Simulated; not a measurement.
# LaAs: what the fields show

Input

```
crystal:
  lattice:
    - [0.0, 3.0556861715, 3.0556861715]
    - [3.0556861715, 0.0, 3.0556861715]
    - [3.0556861715, 3.0556861715, 0.0]
  atoms:
    - { symbol: La, position: [0.5, 0.5, 0.5] }
    - { symbol: As, position: [0.0, 0.0, 0.0] }
basis:
  ecutwfc: 420
kpoints:
  mp_grid: { grid: [12, 12, 12] }
hamiltonian:
  xc: pbesol
scf:
  occupations: { method: fermi_dirac, width: 0.15 }
output:
  forces: true
  stress: true
  eigenvalues: true
  write_density: true
  write_potential: true
  elf: true
  volumetric_format: npy
relax:
  adjacent_minimum: "off"
  f_tol: 0.001
  max_steps: 60
  cell: { stress_tol: 0.01 }
```

Launched as:

```sh
dft run input.yaml --threads 1 --pin off --max-ram 2560MiB --backend cpu --events-out ev --progress --plain --runs-dir out
```

Below, planes, directions and counts refer to the conventional cell (a = 6.11 Å, b = 6.11 Å, c = 6.11 Å, α = 90.00°, β = 90.00°, γ = 90.00°).

The fields are those of the run's last geometry, not of the input's.

Space group Fm-3m.

Level of theory: DFT PBEsol, scalar-relativistic, plane waves, PAW.

The density is the valence pseudo-density of a PAW calculation; it isn't the true density close to the nuclei.

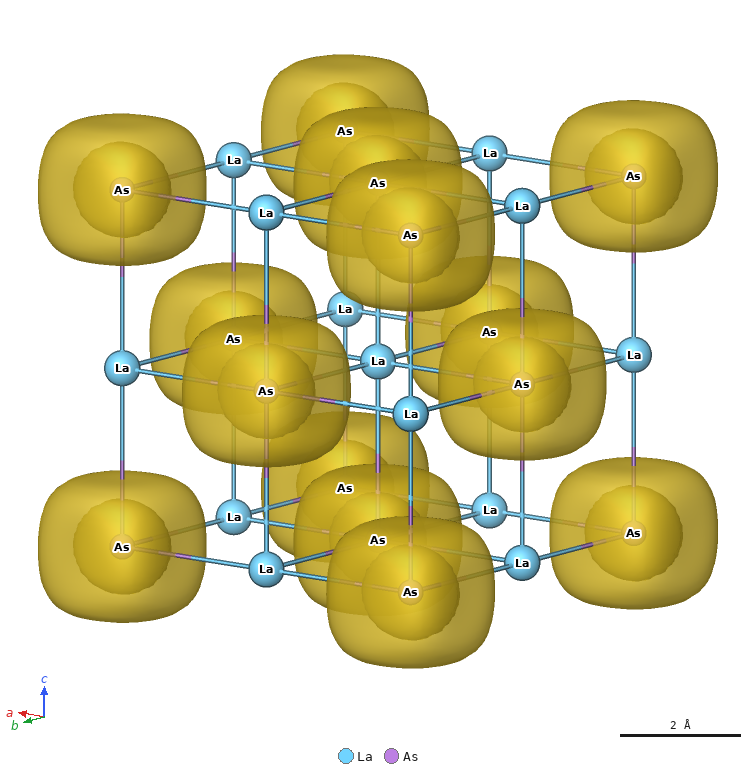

Figure 1. Isosurface of the electron localisation function at 0.65 (yellow), seen at an oblique angle. Only the valence region is drawn (cores and ρ < 0.01 e/Å³ removed). Sticks mark near contacts.

Q: Identify the bonds, lone pairs and shells in this picture.

A: The surface consists of four regions wrapped around As (the valence shell of each), counted in one cell of 8 atoms. Any copies at cell faces, edges or corners count once. Along the contacts the grid gives the following. La–As (3.05 Å): the ELF is about 0.25 at the midpoint.

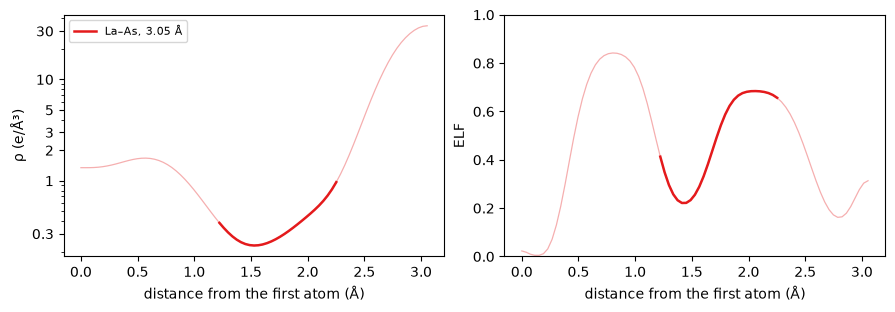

Figure 2. Valence electron density and ELF along straight lines between neighbouring atoms. Thin, pale parts lie inside the atomic spheres.

Q: What can be read from the curves?

A: La–As (3.05 Å): the density is about 0.23 e/Å³ at the midpoint; the ELF is about 0.25 at the midpoint.

Q: Does the calculation give a band gap?

A: It is metallic or semimetallic at this level of theory: no gap opens.

A run of the PBEsol cell relaxation behind this (2 atoms in its input) took 22 s (wall time) on one thread of Intel Xeon Platinum 8488C (Sapphire Rapids). The host was shared with other jobs. The program was a development build.
